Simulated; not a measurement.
# H2PtO2 (model structure) sheet: optical absorption

Wanted: the polarisability per area and the absorbance of a H2PtO2 (model structure) sheet. The cell was made here by substitution or stacking, whether or not such a phase is known.

Method: DFT, PBE, plane-wave PAW, default files, scalar-relativistic, independent-particle optical response without local fields.

### Step 1. The starting structure

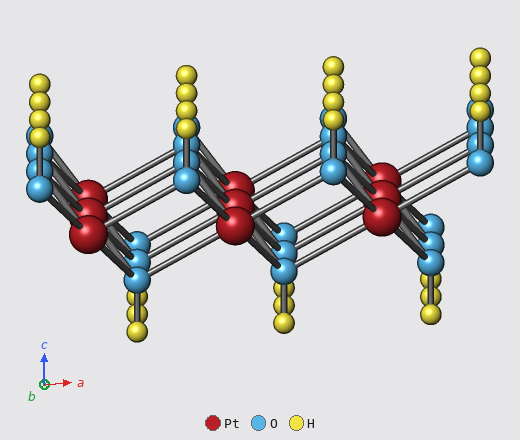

The cell as given, nearly edge on (platinum red, oxygen blue, hydrogen yellow). 3×3×1 cells are drawn. Some periodic images of atoms are drawn too.

The cell holds 5 atoms: 1 Pt, 2 O and 2 H. Its edges and angles: a = 3.262 Å, b = 3.262 Å, c = 32.034 Å, α = 90.0°, β = 90.0°, γ = 60.4°. All Ni replaced by Pt in a single layer of NiH2O2. Vacuum lies along c. The height across the vacuum is the one that the program set for its solve, not the one typed.

As a file:

```cif
data_structure
_symmetry_space_group_name_H-M 'P 1'
_symmetry_Int_Tables_number 1
_cell_length_a 3.2617
_cell_length_b 3.2617
_cell_length_c 32.0339
_cell_angle_alpha 90.000
_cell_angle_beta 90.000
_cell_angle_gamma 60.395
_cell_volume 296.32
loop_
_atom_site_label
_atom_site_type_symbol
_atom_site_fract_x
_atom_site_fract_y
_atom_site_fract_z
_atom_site_occupancy
Pt1 Pt 0.33173 0.33173 0.31188 1
O2 O 0.66345 0.66345 0.27898 1
O3 O 0.00000 0.00000 0.34479 1
H4 H 0.66349 0.66349 0.24762 1
H5 H 0.99997 0.99997 0.37614 1
```

### Step 2. Relaxation

Spectra hang on bond lengths, so the cell is first brought to its minimum.

This step: DFT, PBE, plane-wave PAW, default files, scalar-relativistic, relaxation.

input.yaml reads:

```yaml
crystal:
  lattice:
    - [3.26174914, 0.0, 0.0]
    - [1.61134631, 2.83594261, 0.0]
    - [0.0, 0.0, 19.98172411]
  atoms:
    - { symbol: Pt, position: [0.33172704, 0.33172704, 0.5] }
    - { symbol: O, position: [0.66345408, 0.66345408, 0.44725202] }
    - { symbol: O, position: [0.0, 0.0, 0.55274798] }
    - { symbol: H, position: [0.66348674, 0.66348674, 0.39698205] }
    - { symbol: H, position: [0.99996735, 0.99996735, 0.60301795] }
  periodic: [true, true, false]
kpoints:
  mp_grid: { grid: [9, 9, 1] }
scf:
  occupations: { method: fermi_dirac, width: 0.05 }
hamiltonian:
  xc: pbe
  pseudopotentials: { kind: paw }
output:
  forces: true
  stress: true
relax:
  f_tol: 0.02
  max_steps: 50
  cell: {}
```

Started as:

```
$ dft run input.yaml --threads 4 --pin off --max-ram 8192MiB --backend cpu --events-out ev --progress --plain --runs-dir out
```

Numbers of over 12 decimals in the logs are rounded to 6 here.

What it wrote:

```text
Warning: crystal.periodic: the lattice vector that does not repeat stood 0.000° off the slab's normal, 19.982 Å along it as the deck builds it. The run solves the slab on a vector along the normal, 32.034 Å long, with every atom where it was (on the deck's vector they left 15.86 Å outside them, and the widest stretch free of ions among them is 1.05 Å). A fractional position that the run reports is one of the run's ce [...]
crystal.periodic: the lattice vector that does not repeat stood 0.000° off the slab's normal, 19.982 Å along it as the deck builds it. The run solves the slab on a vector along the normal, 32.034 Å long, with every atom where it was (on the deck's vector they left 15.86 Å outside them, and the widest stretch free of ions among them is 1.05 Å). A fractional position that the run reports is one of the run's cell, which [...]
Engine: dft, x86_64-unknown-linux-gnu
Pseudopotentials: kind: paw
Pseudopotential: Pt, paw, valence charge 18, recommended cutoff 420 eV (normal), Pt.paw
Pseudopotential: O, paw, valence charge 6, recommended cutoff 420 eV (normal), O.paw
Pseudopotential: H, paw, valence charge 1, recommended cutoff 420 eV (normal), H.paw
Functional definition: PBE
  parameter kappa = 0.804
  parameter beta = 0.066725
  exchange = pbe_x(kappa = kappa, mu = beta*pi^2/3)
  correlation = pbe_c(beta = beta)
Crystal: 5 atoms, lattice volume = 296.318 Å³
Basis set: ecut = 420 eV, 5903 PW (Γ), exchange–correlation on 48×48×432 points (8 copies of the dense FFT grid, shifted against one another)
Bands: 21, of which v1, the nominal top of the filled ones, is band 16 counted from 1 (15 counted from 0)
Symmetry: 4 space group operations
Space group: C2/m (ITA 12), of the structure as read, at distance tolerance 6.7e-5 Å
k-points: 25 of 81
Non-local potential: Pt, projectors of the file, l = 0: 3, l = 1: 2, l = 2: 2, l = 3: 1
Non-local potential: O, projectors of the file, l = 0: 2, l = 1: 2, l = 2: 1
Non-local potential: H, projectors of the file, l = 0: 2, l = 1: 1
PAW form: soft (Blöchl's): semilocal exchange-correlation on the pseudo side does not see the compensation charge
PAW one-centre angular grid: Pt, 590 points (default); XC on 64 Gauss nodes
PAW one-centre angular grid: O, 110 points (default); XC on 64 Gauss nodes
PAW one-centre angular grid: H, 110 points (default); XC on 64 Gauss nodes
Initial density: superposition of atomic densities (neutral atoms: chi_scale 0, normalization atom), corrected by the library's trained network
Initial wavefunctions: pseudopotential atomic-orbital guess
Functional: x = pbe(κ = 0.804, μ = 0.219515), c = pbe(β = 0.066725)
SCF iter   1: F=—  HF=-13685.390935 eV  |F-HF|=—  |Δ(HF+E_count)|=         —  Δρ=4.68e-3  dr2=2.30e-1  ethr=1.77e-3  ⟨swp⟩=8.9  Hψ=3286  notcnv=0
preconditioner: auto → LDOS  [metal: Δε(μ)=0.080 eV  Ē_g=10.934 eV  σ=0.050 eV  W_gap=0.35  n_scr=18 (ndim 8)  ℏωp=10.6 eV  f_vac=0.804  D(μ)=2.42/eV (n_scr^D=12)  β→1.0]
SCF iter   2: F=—  HF=-13685.362285 eV  |F-HF|=—  |Δ(HF+E_count)|=   2.86e-2  Δρ=2.13e-3  dr2=8.53e-3  ethr=7.18e-4  ⟨swp⟩=4.0  Hψ=1098  notcnv=0
SCF iter   3: F=—  HF=-13685.367849 eV  |F-HF|=—  |Δ(HF+E_count)|=   5.56e-3  Δρ=2.16e-3  dr2=7.16e-3  ethr=2.67e-5  ⟨swp⟩=3.8  Hψ=1337  notcnv=0
SCF iter   4: F=—  HF=-13685.366622 eV  |F-HF|=—  |Δ(HF+E_count)|=   1.23e-3  Δρ=6.17e-4  dr2=6.40e-4  ethr=2.24e-5  ⟨swp⟩=2.8  Hψ=866  notcnv=0
SCF iter   5: F=—  HF=-13685.367019 eV  |F-HF|=—  |Δ(HF+E_count)|=   3.98e-4  Δρ=1.10e-4  dr2=3.62e-5  ethr=2.00e-6  ⟨swp⟩=3.3  Hψ=1029  notcnv=0
SCF iter   6: F=—  HF=-13685.367054 eV  |F-HF|=—  |Δ(HF+E_count)|=   3.50e-5  Δρ=3.56e-5  dr2=3.90e-6  ethr=1.13e-7  ⟨swp⟩=3.2  Hψ=1158  notcnv=0
SCF iter   7: F=—  HF=-13685.367058 eV  |F-HF|=—  |Δ(HF+E_count)|=   4.11e-6  Δρ=8.46e-6  dr2=1.84e-7  ethr=1.22e-8  ⟨swp⟩=2.7  Hψ=997  notcnv=0
SCF iter   8: F=-13685.367059 eV  HF=-13685.367059 eV  |F-HF|=1.95e-8  |Δ(HF+E_count)|=   3.54e-7  Δρ=1.63e-6  dr2=1.37e-8  ethr=3.13e-10  ⟨swp⟩=6.6  Hψ=2332  notcnv=0
SCF 1 converged in 8 iterations: F = -13685.367059 eV  dr2 = 1.37e-8
  greatest PAW one-centre occupation: 1.000 electrons in one spin orbital (limit 2), on the Pt atom at site 0 (counted from 0), in its partial waves of l = 0
relax step   1: F+E_penalty+E_count = -13685.36705882 eV  Δ(F+E_penalty+E_count) = +0.000e0 eV  max|allowed force component| = 8.044e-1 eV/Å  Δτ_max = 0.0000 Å  P = +10.883 N/m  Ω = 296.318 Å³  fix = [c, alpha, beta]  reactions: c +0.000 N/m; alpha -0.000, beta -0.000 N/m/rad  (8 SCF iters, dr2 threshold 1.00e-7 eV, accepted)
Crystal: 5 atoms, lattice volume = 324.941 Å³
Basis set: ecut = 420 eV, 6339 PW (Γ), exchange–correlation on 48×48×432 points (8 copies of the dense FFT grid, shifted against one another)
Initial density: handed on by an earlier stage of this run
Initial wavefunctions: those handed on with the density
iter 1 solved again at ethr=7.82e-4 eV; its pass at ethr=3.10e-3 eV (dr2=2.50e-1 eV) is discarded
SCF iter   1: F=—  HF=-13685.823404 eV  |F-HF|=—  |Δ(HF+E_count)|=         —  Δρ=9.42e-3  dr2=2.52e-1  ethr=7.82e-4  ⟨swp⟩=1.7  Hψ=3831  notcnv=0
preconditioner: auto → LDOS  [metal: Δε(μ)=0.015 eV  Ē_g=10.803 eV  σ=0.050 eV  W_gap=0.08  n_scr=18 (ndim 8)  ℏωp=10.1 eV  f_vac=0.811  D(μ)=2.66/eV (n_scr^D=12)  β→1.0]
SCF iter   2: F=—  HF=-13685.783780 eV  |F-HF|=—  |Δ(HF+E_count)|=   3.96e-2  Δρ=3.93e-3  dr2=5.18e-2  ethr=7.82e-4  ⟨swp⟩=4.4  Hψ=1260  notcnv=0  defer=2
SCF iter   3: F=—  HF=-13685.777068 eV  |F-HF|=—  |Δ(HF+E_count)|=   6.71e-3  Δρ=1.74e-3  dr2=1.23e-2  ethr=1.62e-4  ⟨swp⟩=3.5  Hψ=1227  notcnv=0
SCF iter   4: F=—  HF=-13685.777868 eV  |F-HF|=—  |Δ(HF+E_count)|=   8.00e-4  Δρ=4.41e-4  dr2=6.06e-4  ethr=3.84e-5  ⟨swp⟩=2.6  Hψ=1027  notcnv=0
SCF iter   5: F=—  HF=-13685.778293 eV  |F-HF|=—  |Δ(HF+E_count)|=   4.25e-4  Δρ=1.12e-4  dr2=3.79e-5  ethr=1.89e-6  ⟨swp⟩=3.0  Hψ=1137  notcnv=0
SCF iter   6: F=—  HF=-13685.778345 eV  |F-HF|=—  |Δ(HF+E_count)|=   5.17e-5  Δρ=4.06e-5  dr2=9.71e-6  ethr=1.18e-7  ⟨swp⟩=3.4  Hψ=1210  notcnv=0
SCF iter   7: F=—  HF=-13685.778345 eV  |F-HF|=—  |Δ(HF+E_count)|=   2.34e-7  Δρ=4.02e-5  dr2=3.06e-6  ethr=3.04e-8  ⟨swp⟩=2.5  Hψ=887  notcnv=0
SCF iter   8: F=-13685.778344 eV  HF=-13685.778344 eV  |F-HF|=2.32e-7  |Δ(HF+E_count)|=   6.17e-7  Δρ=9.39e-6  dr2=1.60e-7  ethr=1.56e-9  ⟨swp⟩=4.8  Hψ=2678  notcnv=0
SCF 2 converged in 8 iterations: F = -13685.778344 eV  dr2 = 1.60e-7
[...]
relax step  11: F+E_penalty+E_count = -13686.01186579 eV  Δ(F+E_penalty+E_count) = -1.710e-4 eV  max|allowed force component| = 3.575e-3 eV/Å  Δτ_max = 0.0024 Å  P = -0.002 N/m  Ω = 361.301 Å³  energy of the carried Pulay correction = -4.095e-2 eV  fix = [c, alpha, beta]  reactions: c -0.000 N/m; alpha -0.000, beta -0.000 N/m/rad  (5 SCF iters, dr2 threshold 8.01e-9 eV, accepted)
relax step  12: F+E_penalty+E_count = -13686.15671787 eV  Δ(F+E_penalty+E_count) = -1.449e-1 eV  max|allowed force component| = 1.551e-2 eV/Å  Δτ_max = 0.0000 Å  P = +1.972 N/m  Ω = 361.301 Å³  fix = [c, alpha, beta]  reactions: c +0.000 N/m; alpha -0.000, beta -0.000 N/m/rad  stress off target by 2.50e0 N/m on what of the cell is left free  SCF on the basis re-selected at this cell (its energy is not comparable with the rows above)  (10 SCF iters)
relax step  13: F+E_penalty+E_count = -13686.18448112 eV  Δ(F+E_penalty+E_count) = -2.776e-2 eV  max|allowed force component| = 2.407e-2 eV/Å  Δτ_max = 0.0421 Å  P = +0.688 N/m  Ω = 373.656 Å³  energy of the carried Pulay correction = -8.239e-3 eV  fix = [c, alpha, beta]  reactions: c +0.000 N/m; alpha +0.000, beta +0.000 N/m/rad  (7 SCF iters, dr2 threshold 5.00e-7 eV, accepted)
relax step  14: F+E_penalty+E_count = -13686.18244520 eV  Δ(F+E_penalty+E_count) = +2.036e-3 eV  max|allowed force component| = 1.745e-1 eV/Å  Δτ_max = 0.0347 Å  P = -0.479 N/m  Ω = 383.532 Å³  energy of the carried Pulay correction = -1.643e-2 eV  fix = [c, alpha, beta]  reactions: c -0.000 N/m; alpha +0.000, beta +0.000 N/m/rad  (6 SCF iters, dr2 threshold 5.00e-7 eV, accepted)
relax step  15: F+E_penalty+E_count = -13686.19019908 eV  Δ(F+E_penalty+E_count) = -7.754e-3 eV  max|allowed force component| = 5.285e-2 eV/Å  Δτ_max = 0.0322 Å  P = -0.049 N/m  Ω = 381.880 Å³  energy of the carried Pulay correction = -1.495e-2 eV  fix = [c, alpha, beta]  reactions: c -0.000 N/m; alpha +0.000, beta +0.000 N/m/rad  (6 SCF iters, dr2 threshold 5.00e-7 eV, accepted)
relax step  16: F+E_penalty+E_count = -13686.19032267 eV  Δ(F+E_penalty+E_count) = -1.236e-4 eV  max|allowed force component| = 2.073e-2 eV/Å  Δτ_max = 0.0039 Å  P = +0.001 N/m  Ω = 381.883 Å³  energy of the carried Pulay correction = -1.495e-2 eV  fix = [c, alpha, beta]  reactions: c -0.000 N/m; alpha +0.000, beta +0.000 N/m/rad  (5 SCF iters, dr2 threshold 1.75e-7 eV, accepted)
relax step  17: F+E_penalty+E_count = -13686.19039904 eV  Δ(F+E_penalty+E_count) = -7.637e-5 eV  max|allowed force component| = 4.923e-3 eV/Å  Δτ_max = 0.0020 Å  P = -0.019 N/m  Ω = 381.812 Å³  energy of the carried Pulay correction = -1.489e-2 eV  fix = [c, alpha, beta]  reactions: c -0.000 N/m; alpha +0.000, beta +0.000 N/m/rad  (6 SCF iters, dr2 threshold 2.69e-8 eV, accepted)
relax step  18: F+E_penalty+E_count = -13686.20943108 eV  Δ(F+E_penalty+E_count) = -1.903e-2 eV  max|allowed force component| = 7.346e-3 eV/Å  Δτ_max = 0.0000 Å  P = +0.091 N/m  Ω = 381.812 Å³  fix = [c, alpha, beta]  reactions: c +0.000 N/m; alpha +0.000, beta +0.000 N/m/rad  stress off target by 2.54e-1 N/m on what of the cell is left free  SCF on the basis re-selected at this cell (its energy is not comparable with the rows above)  (8 SCF iters)
relax step  19: F+E_penalty+E_count = -13686.20911759 eV  Δ(F+E_penalty+E_count) = +3.135e-4 eV  max|allowed force component| = 1.816e-2 eV/Å  Δτ_max = 0.0052 Å  P = +0.031 N/m  Ω = 383.684 Å³  energy of the carried Pulay correction = -1.097e-3 eV  fix = [c, alpha, beta]  reactions: c +0.000 N/m; alpha -0.000, beta -0.000 N/m/rad  (6 SCF iters, dr2 threshold 8.12e-8 eV, accepted)
iter 1 solved again at ethr=3.13e-7 eV; its pass at ethr=3.10e-3 eV (dr2=1.00e-4 eV) is discarded
SCF iter   1: F=—  HF=-13686.209437 eV  |F-HF|=—  |Δ(HF+E_count)|=         —  Δρ=4.54e-5  dr2=4.84e-7  ethr=3.13e-7  ⟨swp⟩=4.8  Hψ=5146  notcnv=0
preconditioner: auto → LDOS  [metal: Δε(μ)=0.020 eV  Ē_g=10.263 eV  σ=0.050 eV  W_gap=0.10  n_scr=18 (ndim 8)  ℏωp=9.3 eV  f_vac=0.834  D(μ)=2.53/eV (n_scr^D=10)  β→1.0]
SCF iter   2: F=—  HF=-13686.210340 eV  |F-HF|=—  |Δ(HF+E_count)|=   9.03e-4  Δρ=7.76e-6  dr2=1.75e-7  ethr=1.51e-9  ⟨swp⟩=4.2  Hψ=1498  notcnv=0
SCF iter   3: F=—  HF=-13686.210336 eV  |F-HF|=—  |Δ(HF+E_count)|=   3.99e-6  Δρ=2.39e-6  dr2=2.24e-8  ethr=5.47e-10  ⟨swp⟩=2.4  Hψ=885  notcnv=0
SCF iter   4: F=—  HF=-13686.210339 eV  |F-HF|=—  |Δ(HF+E_count)|=   2.98e-6  Δρ=1.52e-6  dr2=8.94e-9  ethr=6.99e-11  ⟨swp⟩=3.1  Hψ=981  notcnv=0
SCF iter   5: F=—  HF=-13686.210339 eV  |F-HF|=—  |Δ(HF+E_count)|=   8.06e-8  Δρ=5.28e-7  dr2=1.10e-9  ethr=2.79e-11  ⟨swp⟩=2.3  Hψ=786  notcnv=0
SCF iter   6: F=—  HF=-13686.210339 eV  |F-HF|=—  |Δ(HF+E_count)|=   4.69e-8  Δρ=1.52e-7  dr2=9.90e-11  ethr=3.42e-12  ⟨swp⟩=2.4  Hψ=875  notcnv=0
SCF iter   7: F=-13686.210339 eV  HF=-13686.210339 eV  |F-HF|=2.71e-10  |Δ(HF+E_count)|=   1.12e-8  Δρ=3.51e-8  dr2=2.98e-12  ethr=1.00e-12  ⟨swp⟩=8.9  Hψ=3078  notcnv=0
SCF 20 converged in 7 iterations: F = -13686.210339 eV  dr2 = 2.98e-12
relax step  20: F+E_penalty+E_count = -13686.21033924 eV  Δ(F+E_penalty+E_count) = -1.222e-3 eV  max|allowed force component| = 1.850e-2 eV/Å  Δτ_max = 0.0000 Å  P = +0.037 N/m  Ω = 383.684 Å³  fix = [c, alpha, beta]  reactions: c +0.000 N/m; alpha -0.000, beta -0.000 N/m/rad  stress off target by 3.97e-2 N/m on what of the cell is left free  SCF on the basis re-selected at this cell (its energy is not comparable with the rows above)  (7 SCF iters)
basis re-selected at this cell: Δ(F+E_penalty+E_count) = -1.222e-3 eV, ΔP = +0.006 N/m vs the last step (what re-selecting the basis moved, of the pressure what is left beyond the Pulay correction that the steps carried, after the strain that the cell walked since its last selection, with what the two solves' SCF thresholds leave and, on support functions, any second-order correction that the steps lacked; it is no m [...]
SCF converged after 7 iterations
Free energy (F): -13686.210339 eV
Harris-Foulkes:  -13686.210339 eV  (|F-HF|=2.71e-10)
Internal energy: -13686.190284 eV  (E = F + TS)
E sigma→0 (E₀):  -13686.200312 eV
Entropy (-TS):   -0.020055 eV (-4.011 meV/atom)
Fermi energy:    -2.497250 eV
--- Per-component energies (eV) ---
  E_band       = -763.751319
  E_kinetic    = 1011.060671
  E_local      = -58119.388828  (includes V_loc(G=0)·N_el)
  E_nonlocal   = 302.244372
  E_hartree    = 28455.714506
  E_xc         = -422.880440
  E_vxc        = -508.239773  (∫ρ·V_xc dr)
  E_paw        = -9771.220328  (= ΣΔE_a)
  E_vpaw       = -360.859397  (= ΣTr[D̂ρ^β])
  E_aug_tail   = 0.002452  (compensation charges beyond the density's cutoff)
  E_ewald      = 24858.277311
  E_smearing   = -0.020055  (= −TS)
  E_closure    = 0.000000  (closes the sum)
  Σ components = -13686.210339   (vs F -13686.210339, Δ=0.00e0)
--- Forces (eV/Å), atoms counted from 1 ---
  atom   1  Pt     0.00000000    -0.00000000    -0.00000000
  atom   2  O      0.00478560     0.00278502    -0.01849825
  atom   3  O     -0.00478560    -0.00278502     0.01849825
  atom   4  H      0.00364430     0.00212083     0.01379515
  atom   5  H     -0.00364430    -0.00212083    -0.01379515
  max |Σ_I F_I| component: 1.73e-18 eV/Å
--- 2D stress c σ (N/m, compression-positive) ---
        0.035786      -0.002270      -0.000000
       -0.002270       0.038366      -0.000000
       -0.000000      -0.000000       0.000000
  P = ½ c Tr σ = 0.0371 N/m
--- Relaxed structure (17 steps of the walk, 15 accepted, 3 SCFs on fresh bases) ---
  F+E_penalty+E_count = -13686.21033924 eV   max|allowed force component| = 1.850e-2 eV/Å   (the final SCF, on the basis selected at the relaxed cell)
  cell:  # Å, volume = 383.6841 Å³
    - [3.617692, -0.174814, 0]
    - [1.635194, 3.231779, 0]
    - [0, 0, 32.033905]
  atoms:
    - { symbol: Pt, position: [0.331727, 0.331727042, 0.311884] }
    - { symbol: O, position: [0.646584, 0.646584, 0.287983] }
    - { symbol: O, position: [0.016870, 0.016870, 0.335785] }
    - { symbol: H, position: [0.646661, 0.646661, 0.257534] }
    - { symbol: H, position: [1.016794, 1.016794, 0.366234] }
```

Run time: 17 s. Hardware: 4 threads of AMD EPYC 9R45, shared host; peak memory 0.87 GiB; 60 s of CPU time.

With the open boundary the program solves in a cell lengthened to 32.0 Å along the normal; volumes below are of that cell.

The steps of the relaxation:

```
step  energy less that of the first step (eV)  largest force component (eV/Å)  volume (Å³)
   1                                   0.0000                          0.8044       296.32
   2                                  -0.4113                          0.5661       324.94
   3                                  -0.6268                          0.0651       354.68
   4                                  -0.6300                          0.0568       362.81
   5                                  -0.6378                          0.0359       361.05
   6                                  -0.6136                          0.3414       357.72
   7                                  -0.6420                          0.0377       360.63
   8                                  -0.6364                          0.1365       359.91
   9                                  -0.6449                          0.0080       361.07
  10                                  -0.6446                          0.0071       361.53
  11                                  -0.6448                          0.0036       361.30
 12*                                  -0.7897                          0.0155       361.30
  13                                  -0.8174                          0.0241       373.66
  14                                  -0.8154                          0.1745       383.53
  15                                  -0.8231                          0.0528       381.88
  16                                  -0.8233                          0.0207       381.88
  17                                  -0.8233                          0.0049       381.81
 18*                                  -0.8424                          0.0073       381.81
  19                                  -0.8421                          0.0182       383.68
 20*                                  -0.8433                          0.0185       383.68
```

Relaxation steps marked * repeat the geometry before them on a plane-wave basis chosen anew for their cell, so energy and pressure can jump there. Relaxation steps 6, 8 were tried and not accepted.

Forces are held to the 4 operations that the run works with; a distortion that breaks them can't arise in this run.

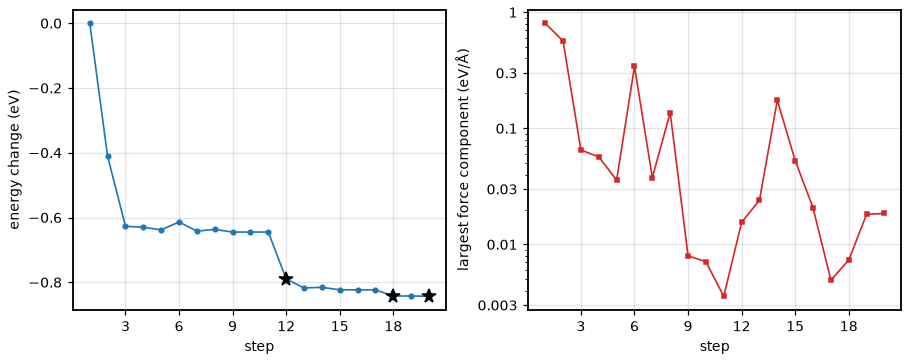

Energy and largest force along the relaxation. Stars mark steps on a basis chosen anew.

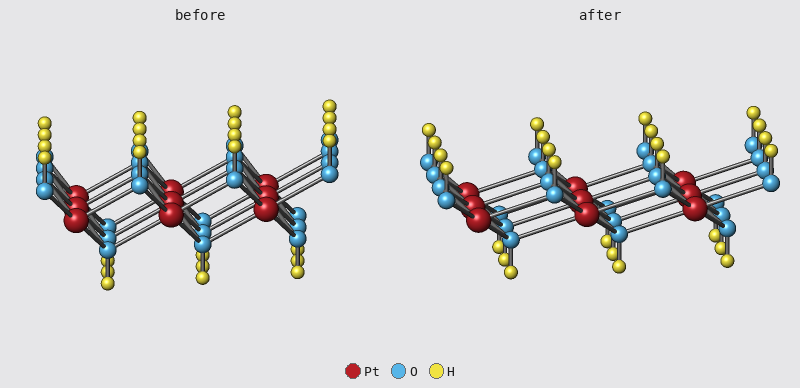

The structure before and after the relaxation, drawn at the same scale.

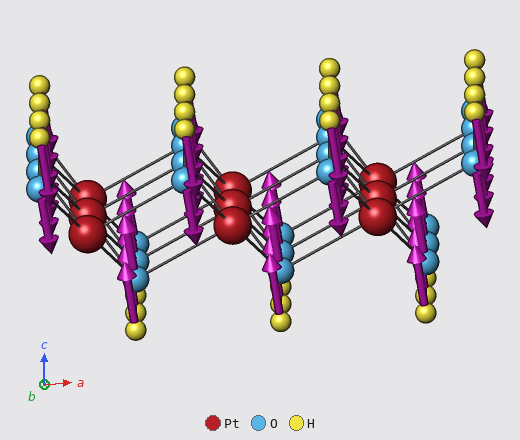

Displacements in the relaxation, exaggerated, measured against the changing cell; the longest in the cell stands for 0.33 Å. 3×3×1 cells are drawn. Some periodic images of atoms are drawn too.

```
cell as run  before  after   change
      a (Å)   3.262  3.622  +11.0 %
      b (Å)   3.262  3.622  +11.0 %
      γ (°)   60.40  65.93   +9.2 %
```

The atoms that moved most (Å, along periodic axes as changes of fractional coordinates times the final cell, across vacuum about the mean position):

```
atom      dx      dy      dz  length
  H5   0.088   0.051  -0.317   0.333
  H4  -0.088  -0.051   0.317   0.333
  O2  -0.089  -0.052   0.288   0.306
  O3   0.089   0.052  -0.288   0.306
```

Final coordinates:

```xyz
5
Lattice="3.6177 -0.1748 0.0000 1.6352 3.2318 0.0000 0.0000 0.0000 32.0339" Properties=species:S:1:pos:R:3
Pt    1.7425    1.0141    9.9909
O     3.3964    1.9766    9.2252
O     0.0886    0.0516   10.7565
H     3.3968    1.9768    8.2498
H     5.3411    3.1083   11.7319
```

The relaxation ends with a largest force component of 0.018 eV/Å.

[end of part 1 of 2]

[Logs are printed without paths, hosts, clocks, repeated set-up lines and the standing remarks that a program may print on its own settings, such as how far it seeks lower states.]

[Hosts, paths, dates, database ids (printed as entryN), source tags and the programs' standing remarks are cut or masked in the printed files.]
